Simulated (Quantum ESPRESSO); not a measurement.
# Band structure of Na₂S

Na₂S (space group Fm3̄m, No. 225), with a = 6.547 Å. The plot shows bands calculated in Quantum ESPRESSO with the PBE functional (a plane-wave cutoff of 544 eV and 8 × 8 × 8 k-points). Zero is the top of the valence band.

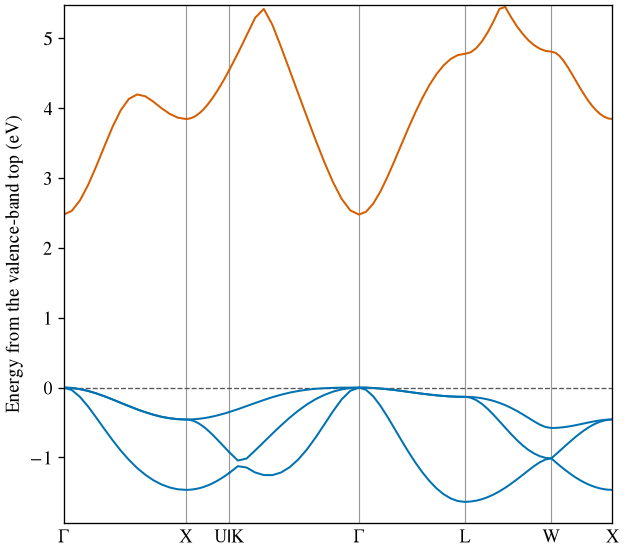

Both band edges lie at Γ on this path. The gap is 2.48 eV and direct on this path, to within 0.01 eV. The top valence bands (3 of them) reach down to −1.6 eV. Gaps from PBE tend to fall short of measured ones, often by a third or more.

| point | highest filled (eV) | lowest empty (eV) | difference (eV) |
| --- | --- | --- | --- |
| Γ | 0.00 | 2.48 | 2.48 |
| X | −0.46 | 3.85 | 4.30 |
| U | −0.35 | 4.54 | 4.89 |
| K | −0.35 | 4.54 | 4.89 |
| L | −0.13 | 4.78 | 4.91 |
| W | −0.58 | 4.81 | 5.39 |

Wall times in the study that this comes from, which may hold more runs than are used here (Quantum ESPRESSO's pw.x, PBE, Na2S, 3 atoms, cutoff 544.2 eV), all on 2 MPI ranks of Arm Neoverse V1, shared host:

| run | k-mesh | wall time |
| --- | --- | --- |
| SCF | 8×8×8 | 14 s |
| bands at fixed density | – | 34 s |

Each time is that of one step. Some steps read the files of earlier runs, which need not all be listed here.

[This study's Quantum ESPRESSO runs used version 7.5.]
